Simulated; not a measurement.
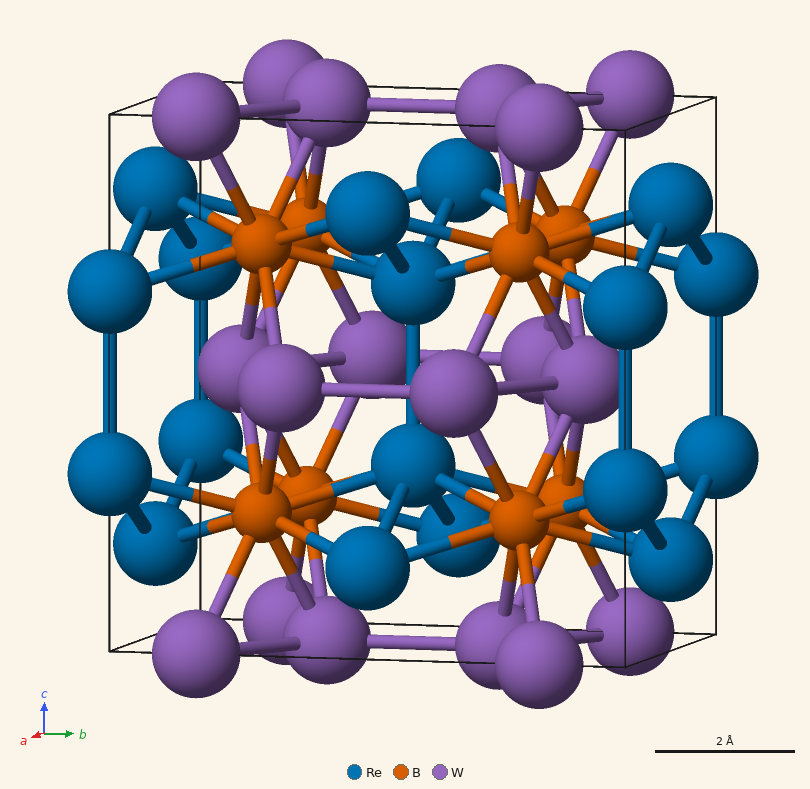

A ball-and-stick rendering, viewed slightly off an axis. Thin lines show the conventional unit cell, with boundary atoms drawn in all their periodic places.

In words:

Composition: ReBW. The atoms follow space group Fmmm (No. 69); the Bravais lattice is face-centred orthorhombic. It has 24 atoms to the cell (8 Re, 8 B, 8 W). Re bonds to four B and three Re (about 2.4 Å to B, 2.7 Å to Re). Around each B lie four Re and four W (about 2.4 Å to Re, 2.4 Å to W). About every W there are four B and three W (about 2.4 Å to B, 2.6 to 2.7 Å to W). Not all metal-metal contacts are counted. The bonds build a three-dimensional framework.

Origin of the cell: a structure listed in the Materials Project. Earlier steps of the study may have refined or changed the cell and positions. It was set up as input for a calculation with the program.

Time and hardware: the r2SCAN single point behind this (6 atoms in its input) was stopped at its time limit after 4.8 min of wall time on one thread of Intel Xeon at 2.5 GHz (Skylake/Cascade Lake), with a peak memory of 1.3 GiB. The host was shared with other jobs. The program was a development build.
